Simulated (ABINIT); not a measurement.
# AlN: infrared lines

AlN in the cubic space group Fm3̄m, with a = 4.004 Å. Zone-centre modes computed with LDA in ABINIT, at the computed lattice constants. Each line is drawn with a width of 8 cm⁻¹, chosen for the plot; the lines are those of transverse modes, and the longitudinal ones of polar modes lie higher.

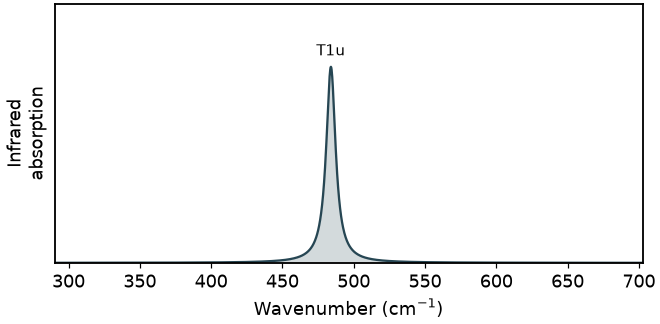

With two atoms in the primitive cell there are 3 optical modes. The two transverse ones lie at 484.0 cm⁻¹; the longitudinal one is lifted by its electric field. The vibrations raise the dielectric constant from 4.99 (electrons alone) to 17.19. By the Lyddane–Sachs–Teller relation the longitudinal partner of the single infrared mode then lies at 898 cm⁻¹.

This is not the usual form of AlN, which has the space group P6₃mc.

Wall times in the study that this comes from, which may hold more runs than are used here (ABINIT, LDA, AlN, 2 atoms, k-mesh 8×8×8, cutoff 36 Ha), on shared hosts:

| run | hardware | wall time |
| --- | --- | --- |
| single point | 2 MPI ranks of Arm Neoverse V2 | 3.7 s |
| zone-centre linear response | 2 MPI ranks of Arm Neoverse V2 | 1.7 min |
| zone-centre analysis | 1 thread of Arm Neoverse V2 | 0.59 s |

Each time is that of one step. Some steps read the files of earlier runs, which need not all be listed here.
